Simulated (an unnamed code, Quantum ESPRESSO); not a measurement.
# Li2O (Fm-3m): third-order response

Aim: Raman and infrared lines of Li2O (Fm-3m).

Program: Quantum ESPRESSO 8.0 development, patched. Level of theory: DFT LDA, scalar-relativistic, plane waves, PseudoDojo norm-conserving pseudopotentials. Results are calculated unless marked as measured.

## 1. Set-up

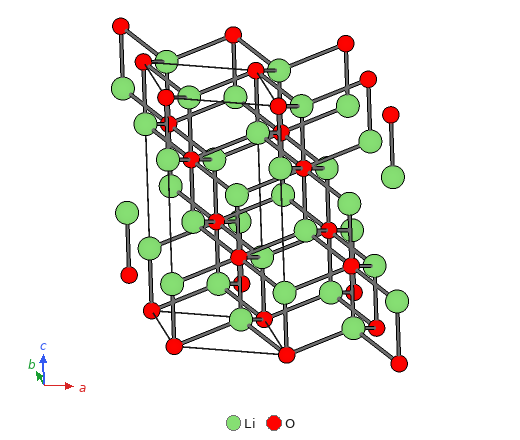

The starting structure, seen slightly off an axis (lithium green, oxygen red). 2×2×1 cells are drawn. This picture shows the conventional cell, with its axes. Some periodic images of atoms are drawn too.

## 2. A probe with smearing

A cheap run with smearing and empty bands tells whether the crystal has a gap, which decides between fixed occupations and smearing later on.

The input, probe.in:

```
 &control
    calculation='scf',
    prefix='x',
    outdir='./tmp',
    pseudo_dir='./pseudo',
    tprnfor=.true.,
    tstress=.true.,
    verbosity='high',
 /
 &system
    ibrav=0,
    nat=3,
    ntyp=2,
    ecutwfc=84.0,
    occupations='smearing',
    smearing='gaussian',
    degauss=0.01,
 /
 &electrons
    conv_thr=1.0d-07,
    mixing_beta=0.7,
    electron_maxstep=100,
 /
ATOMIC_SPECIES
 Li      6.9400  Li.upf
 O      15.9990  O.upf
CELL_PARAMETERS angstrom
     1.812000000    1.046158690    2.656666670
    -1.812000000    1.046158690    2.656666670
     0.000000000   -2.092317380    2.656666670
ATOMIC_POSITIONS crystal
 Li     0.250000000   0.250000000   0.250000000
 Li     0.750000000   0.750000000   0.750000000
 O      0.000000000   0.000000000   0.000000000
K_POINTS automatic
 6 6 6 0 0 0
```

The run is started by

```console
$ OMP_NUM_THREADS=1 mpirun -n 16 pw.x -nk 16 -in probe.in > probe.out
```

Output:

```text
[banners, grids, parts of the stress and lines that vanish by symmetry left out]
Program PWSCF v.8.0dev
     Message from routine setup:
     using ibrav=0 with symmetry is DISCOURAGED, use correct ibrav instead
[...]
kinetic-energy cutoff     =      84.0000  Ry
     charge density cutoff     =     336.0000  Ry
     scf convergence threshold =      1.0E-07
[...]
Exchange-correlation= SLA-PW-NOGX-NOGC
                           (   1   4   0   0   0   0   0)
[...]
12 Sym. Ops., with inversion, found
[...]
(     0          1          0      )
                  (     0          0          1      )
[...]
(  0.0000000  1.0000000  0.0000000 )
                  (  0.0000000  0.0000000  1.0000000 )
[...]
(    -1          0          0      )
                  (     0          0         -1      )
[...]
(     0          1          0      )
                  (     1          0          0      )
[...]
( -0.8660254 -0.5000000  0.0000000 )
                  (  0.0000000  0.0000000  1.0000000 )
[...]
number of k points=    32  Gaussian smearing, width (Ry)=  0.0100
[...]
End of self-consistent calculation
[...]
the Fermi energy is     4.4585 ev
!    total energy              =     -61.71762170 Ry
[...]
convergence has been achieved in   7 iterations
[...]
atom    1 type  1   force =     0.00000000    0.00000000   -0.00647264
     atom    2 type  1   force =    -0.00000000    0.00000000    0.00647264
     atom    3 type  2   force =    -0.00000000   -0.00000000    0.00000000
[...]
Total force =     0.009154     Total SCF correction =     0.000018
[...]
total   stress  (Ry/bohr**3)                   (kbar)     P=     -148.07
[...]
XML data file, charge density, pseudopotentials, collected wavefunctions

   JOB DONE.
```

It took 2.5 s on 16 MPI ranks of Intel Xeon 6975P-C (Granite Rapids), shared host; 34 s of CPU time.

Read from the output:

```
volume per atom   : 10.07 Å³
pressure          : -14.81 GPa
gap on the k-mesh : 3.685 eV
```

A gap of 3.7 eV opens on this mesh, so the crystal is taken as an insulator; the start stands at -15 GPa.

## 3. Relaxation

Frequencies change by per cents with a per cent of volume, so the structure is first brought to rest at this level of theory.

The input, relax.in:

```
 &control
    calculation='vc-relax',
    prefix='x',
    outdir='./tmp',
    pseudo_dir='./pseudo',
    tprnfor=.true.,
    tstress=.true.,
    forc_conv_thr=2.0d-05,
    etot_conv_thr=1.0d-07,
    nstep=40,
 /
 &system
    ibrav=0,
    nat=3,
    ntyp=2,
    ecutwfc=84.0,
    occupations='fixed',
    nbnd=8,
 /
 &electrons
    conv_thr=1.0d-11,
    mixing_beta=0.7,
    electron_maxstep=100,
 /
 &ions
 /
 &cell
    press_conv_thr=0.2,
 /
ATOMIC_SPECIES
 Li      6.9400  Li.upf
 O      15.9990  O.upf
CELL_PARAMETERS angstrom
     1.812000000    1.046158690    2.656666670
    -1.812000000    1.046158690    2.656666670
     0.000000000   -2.092317380    2.656666670
ATOMIC_POSITIONS crystal
 Li     0.250000000   0.250000000   0.250000000
 Li     0.750000000   0.750000000   0.750000000
 O      0.000000000   0.000000000   0.000000000
K_POINTS automatic
 9 9 9 0 0 0
```

The run is started by

```console
$ OMP_NUM_THREADS=1 mpirun -n 16 pw.x -nk 16 -in relax.in > relax.out
```

Output:

```text
[banners, grids, parts of the stress and lines that vanish by symmetry left out]
[banner, memory and clock lines left out]
Program PWSCF v.8.0dev

[...]
kinetic-energy cutoff     =      84.0000  Ry
     charge density cutoff     =     336.0000  Ry
     scf convergence threshold =      1.0E-11
[...]
energy convergence thresh.=      1.0E-07
     force convergence thresh. =      2.0E-05
     press convergence thresh. =      2.0E-01
     Exchange-correlation= SLA-PW-NOGX-NOGC
                           (   1   4   0   0   0   0   0)
[...]
12 Sym. Ops., with inversion, found
[...]
number of k points=    85
[...]
End of self-consistent calculation
[...]
highest occupied, lowest unoccupied level (ev):     1.3246    5.0106
!    total energy              =     -61.71762512 Ry
[...]
convergence has been achieved in  12 iterations
[...]
atom    1 type  1   force =     0.00000000    0.00000000   -0.00646616
     atom    2 type  1   force =     0.00000000    0.00000000    0.00646616
     atom    3 type  2   force =    -0.00000000    0.00000000   -0.00000000
     Total force =     0.009145     Total SCF correction =     0.000000
[...]
total   stress  (Ry/bohr**3)                   (kbar)     P=     -147.66
[...]
number of bfgs steps    =   0
[...]
CELL_PARAMETERS (angstrom)
[...]
ATOMIC_POSITIONS (crystal)
Li               0.2495706719        0.2495706719        0.2495706719
Li               0.7504293281        0.7504293281        0.7504293281
O               -0.0000000000        0.0000000000       -0.0000000000
[...]
New effective cutoffs (rho, wfc):  354.98   88.92
[...]
c_bands: 1 eigenvalues not converged on the other pools
[...]
End of self-consistent calculation
[...]
highest occupied, lowest unoccupied level (ev):     1.7409    5.8979
!    total energy              =     -61.73212859 Ry
[...]
convergence has been achieved in   8 iterations
[...]
atom    1 type  1   force =     0.00000000   -0.00000000   -0.00254709
     atom    2 type  1   force =     0.00000000    0.00000000    0.00254709
     atom    3 type  2   force =     0.00000000    0.00000000    0.00000000
     Total force =     0.003602     Total SCF correction =     0.000000
[...]
total   stress  (Ry/bohr**3)                   (kbar)     P=     -124.33
[...]
number of bfgs steps    =   1
[...]
WARNING: bfgs curvature condition failed, Theta= 0.986
[...]
CELL_PARAMETERS (angstrom)
[...]
ATOMIC_POSITIONS (crystal)
Li               0.2492651791        0.2492651791        0.2492651791
[...]
New effective cutoffs (rho, wfc):  387.41   97.16
[...]
End of self-consistent calculation
[...]
highest occupied, lowest unoccupied level (ev):     2.4187    7.2287
!    total energy              =     -61.74711093 Ry
[...]
convergence has been achieved in   9 iterations
[...]
atom    1 type  1   force =    -0.00000000    0.00000000    0.00251824
     atom    2 type  1   force =     0.00000000    0.00000000   -0.00251824
     atom    3 type  2   force =     0.00000000    0.00000000    0.00000000
     Total force =     0.003561     Total SCF correction =     0.000000
[...]
total   stress  (Ry/bohr**3)                   (kbar)     P=      -70.92
[...]
number of bfgs steps    =   2
[...]
Total force =     0.000658     Total SCF correction =     0.000001
[...]
total   stress  (Ry/bohr**3)                   (kbar)     P=        0.18
[...]
number of bfgs steps    =   8
[...]
highest occupied, lowest unoccupied level (ev):     3.0217    8.1188
!    total energy              =     -61.75408159 Ry
[...]
convergence has been achieved in   4 iterations
[...]
Total force =     0.000533     Total SCF correction =     0.000000
[...]
total   stress  (Ry/bohr**3)                   (kbar)     P=       -0.13
[...]
number of bfgs steps    =   9
[...]
highest occupied, lowest unoccupied level (ev):     3.0182    8.1171
!    total energy              =     -61.75408222 Ry
[...]
convergence has been achieved in   5 iterations
[...]
Total force =     0.000241     Total SCF correction =     0.000000
[...]
total   stress  (Ry/bohr**3)                   (kbar)     P=       -0.30
[...]
number of bfgs steps    =  10
[...]
New effective cutoffs (rho, wfc):  434.08  109.31
[...]
highest occupied, lowest unoccupied level (ev):     3.0183    8.1185
!    total energy              =     -61.75408243 Ry
[...]
convergence has been achieved in   5 iterations
[...]
atom    2 type  1   force =     0.00000000    0.00000000    0.00002646
     atom    3 type  2   force =    -0.00000000    0.00000000    0.00000000
     Total force =     0.000037     Total SCF correction =     0.000000
[...]
total   stress  (Ry/bohr**3)                   (kbar)     P=       -0.16
[...]
number of bfgs steps    =  11
[...]
CELL_PARAMETERS (angstrom)
[...]
ATOMIC_POSITIONS (crystal)
[...]
New effective cutoffs (rho, wfc):  434.09  109.31
[...]
End of self-consistent calculation
[...]
highest occupied, lowest unoccupied level (ev):     3.0193    8.1198
!    total energy              =     -61.75408246 Ry
[...]
convergence has been achieved in   5 iterations
[...]
atom    1 type  1   force =     0.00000000   -0.00000000    0.00000343
     atom    2 type  1   force =     0.00000000    0.00000000   -0.00000343
     atom    3 type  2   force =    -0.00000000    0.00000000    0.00000000
     Total force =     0.000005     Total SCF correction =     0.000000
[...]
total   stress  (Ry/bohr**3)                   (kbar)     P=       -0.03
[...]
bfgs converged in  13 scf cycles and  12 bfgs steps
[...]
End of BFGS Geometry Optimization
     Final enthalpy           =     -61.7540824603 Ry
     File ./tmp/x.bfgs deleted, as requested
[...]
CELL_PARAMETERS (angstrom)
[...]
ATOMIC_POSITIONS (crystal)
[...]
Li               0.7500015370        0.7500015370        0.7500015370
O                0.0000000000       -0.0000000000       -0.0000000000
[...]
Final scf calculation at the relaxed structure.
[...]
kinetic-energy cutoff     =      84.0000  Ry
     charge density cutoff     =     336.0000  Ry
     scf convergence threshold =      1.3E-13
[...]
press convergence thresh. =      2.0E-01
     Exchange-correlation= SLA-PW-NOGX-NOGC
                           (   1   4   0   0   0   0   0)
[...]
12 Sym. Ops., with inversion, found
[...]
number of k points=    85
[...]
End of self-consistent calculation
[...]
highest occupied, lowest unoccupied level (ev):     3.0193    8.1198
!    total energy              =     -61.75405771 Ry
[...]
convergence has been achieved in  13 iterations
[...]
atom    1 type  1   force =     0.00000000    0.00000000    0.00000346
     atom    2 type  1   force =     0.00000000    0.00000000   -0.00000346
     atom    3 type  2   force =     0.00000000   -0.00000000    0.00000000
     Total force =     0.000005     Total SCF correction =     0.000000
[...]
total   stress  (Ry/bohr**3)                   (kbar)     P=       -0.34
[...]
XML data file, charge density, pseudopotentials, collected wavefunctions
```

It took 26 s on 16 MPI ranks.

Relaxation path:

| step | energy less that of the first step (eV) | largest force (eV/Å) | pressure (GPa) | volume (Å³) |
| --- | --- | --- | --- | --- |
| 1 | 0.0000 | 0.1663 | -14.77 | 30.22 |
| 2 | -0.1973 | 0.0655 | -12.43 | 28.00 |
| 3 | -0.4012 | 0.0647 | -7.09 | 25.03 |
| 4 | -0.4642 | 0.1115 | 6.42 | 21.35 |
| 5 | -0.4862 | 0.0779 | 0.17 | 22.65 |
| 6 | -0.4907 | 0.0493 | 0.32 | 22.59 |
| 7 | -0.4945 | 0.0153 | 0.27 | 22.59 |
| 8 | -0.4960 | 0.0119 | 0.11 | 22.62 |
| 9 | -0.4960 | 0.0120 | 0.02 | 22.64 |
| 10 | -0.4960 | 0.0097 | -0.01 | 22.65 |
| 11 | -0.4960 | 0.0044 | -0.03 | 22.65 |
| 12 | -0.4960 | 0.0007 | -0.02 | 22.65 |
| 13 | -0.4960 | 0.0001 | 0.00 | 22.65 |
| 14 | -0.4957 | 0.0001 | -0.03 | 22.65 |

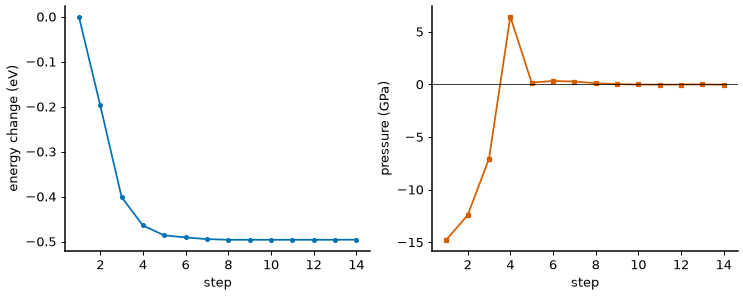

Energy and pressure along the relaxation.

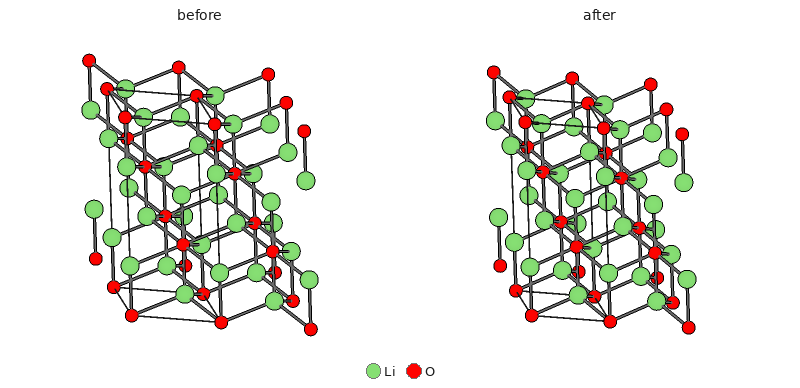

Before and after, at one scale.

| cell as run | before | after | change |
| --- | --- | --- | --- |
| a (Å) | 3.382 | 3.176 | -6.1 % |
| b (Å) | 3.382 | 3.176 | -6.1 % |
| c (Å) | 3.382 | 3.176 | -6.1 % |
| α (°) | 64.80 | 60.00 | -7.4 % |
| β (°) | 64.80 | 60.00 | -7.4 % |
| γ (°) | 64.80 | 60.00 | -7.4 % |
| volume (Å³/atom) | 10.07 | 7.55 | -25.1 % |

Final coordinates:

```xyz
3
Lattice="1.5878 0.9167 2.5930 -1.5878 0.9167 2.5930 0.0000 -1.8335 2.5930" Properties=species:S:1:pos:R:3 pbc="T T T"
Li    0.0000    0.0000    1.9447
Li    0.0000    0.0000    5.8342
O     0.0000    0.0000    0.0000
```

The last row of the table of steps is pw.x's closing run on a basis chosen anew for the final cell, so its energy can jump.

This step gave:

```
volume per atom   : 7.549 Å³
pressure          : -0.03333 GPa
gap on the k-mesh : 5.101 eV
```

The volume changes by -25.1 % from the cell with which this run began.

## 4. Self-consistent run for the response

Perturbation theory inherits every error of the wavefunctions, so the threshold is set near the limit of the arithmetic. With a gap, occupations are fixed, which also allows the response to an electric field.

The input, scf.in:

```
 &control
    calculation='scf',
    prefix='x',
    outdir='./tmp',
    pseudo_dir='./pseudo',
    tprnfor=.true.,
    tstress=.true.,
 /
 &system
    ibrav=0,
    nat=3,
    ntyp=2,
    ecutwfc=84.0,
    occupations='fixed',
    nbnd=8,
 /
 &electrons
    conv_thr=1.0d-12,
    mixing_beta=0.7,
    electron_maxstep=100,
 /
ATOMIC_SPECIES
 Li      6.9400  Li.upf
 O      15.9990  O.upf
CELL_PARAMETERS angstrom
     1.587852216    0.916746905    2.592951811
    -1.587852216    0.916746905    2.592951811
     0.000000000   -1.833493809    2.592951811
ATOMIC_POSITIONS crystal
 Li     0.250000000   0.250000000   0.250000000
 Li     0.750000000   0.750000000   0.750000000
 O      0.000000000   0.000000000   0.000000000
K_POINTS automatic
 12 12 12 0 0 0
```

The run is started by

```console
$ OMP_NUM_THREADS=1 mpirun -n 16 pw.x -nk 16 -in scf.in > scf.out
```

Output:

```text
[banners, grids, parts of the stress and lines that vanish by symmetry left out]
[banner, memory and clock lines left out]
Program PWSCF v.8.0dev

[...]
kinetic-energy cutoff     =      84.0000  Ry
     charge density cutoff     =     336.0000  Ry
     scf convergence threshold =      1.0E-12
[...]
Exchange-correlation= SLA-PW-NOGX-NOGC
                           (   1   4   0   0   0   0   0)
[...]
12 Sym. Ops., with inversion, found
[...]
number of k points=   189
[...]
End of self-consistent calculation
[...]
highest occupied, lowest unoccupied level (ev):     3.0193    8.0032
!    total energy              =     -61.75405766 Ry
[...]
convergence has been achieved in  13 iterations
[...]
atom    1 type  1   force =     0.00000000    0.00000000    0.00000000
     atom    2 type  1   force =    -0.00000000   -0.00000000   -0.00000000
     atom    3 type  2   force =     0.00000000   -0.00000000   -0.00000000
     Total force =     0.000000     Total SCF correction =     0.000000
[...]
total   stress  (Ry/bohr**3)                   (kbar)     P=       -0.33
[...]
XML data file, charge density, pseudopotentials, collected wavefunctions
```

Elapsed: 5.5 s, on 16 MPI ranks; 82 s of CPU time.

Numbers from this step:

```
pressure          : -0.033 GPa
gap on the k-mesh : 4.984 eV
```

The cell stands at -0.033 GPa, close enough for phonons.

(Part 1 of 3 ends here.)

[Host names and launcher messages were left out of these logs when they were recorded.]

[Logs are printed without paths, hosts, clocks, repeated set-up lines and the standing remarks that a program may print on its own settings, such as how far it seeks lower states.]

[Hosts, paths, dates, database ids (printed as entryN), source tags and the programs' standing remarks are cut or masked in the printed files.]
